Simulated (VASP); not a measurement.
# Atoms in LaRu₂Ge₂

LaRu₂Ge₂, tetragonal, space group I4/mmm (No. 139), with a = 4.269 Å and c = 10.040 Å. The picture shows the structure after relaxing cell and atoms with PBEsol in VASP.

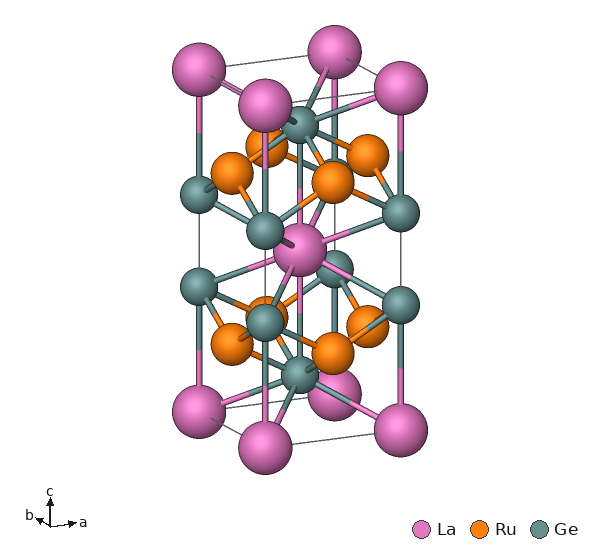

An atom on a face belongs half to this cell, one on an edge a quarter and one at a corner an eighth, since the neighbouring cells share it. That gives:

| element | place | drawn | share of each | atoms |
| --- | --- | --- | --- | --- |
| La | at a corner | 8 | 1/8 | 1 |
| La | inside | 1 | 1 | 1 |
| Ru | on a face | 8 | 1/2 | 4 |
| Ge | on an edge | 8 | 1/4 | 2 |
| Ge | inside | 2 | 1 | 2 |

So the cell holds 2 La, 4 Ru and 4 Ge, which is two formula units of LaRu₂Ge₂.

Its volume is 183.00 Å³ and the atoms in it weigh 972.61 u, so the density is 972.61 × 1.6605 / 183.00 = 8.83 g/cm³.

The run says nothing on whether this crystal structure is the stable one.

Run time: 2.8 min on 8 MPI ranks of Intel Xeon Platinum 8259CL at 2.50GHz (Skylake/Cascade Lake), shared host (VASP, cell relaxation, PBEsol, LaGe2Ru2, 5 atoms, k-mesh 10×10×10, cutoff 450 eV).
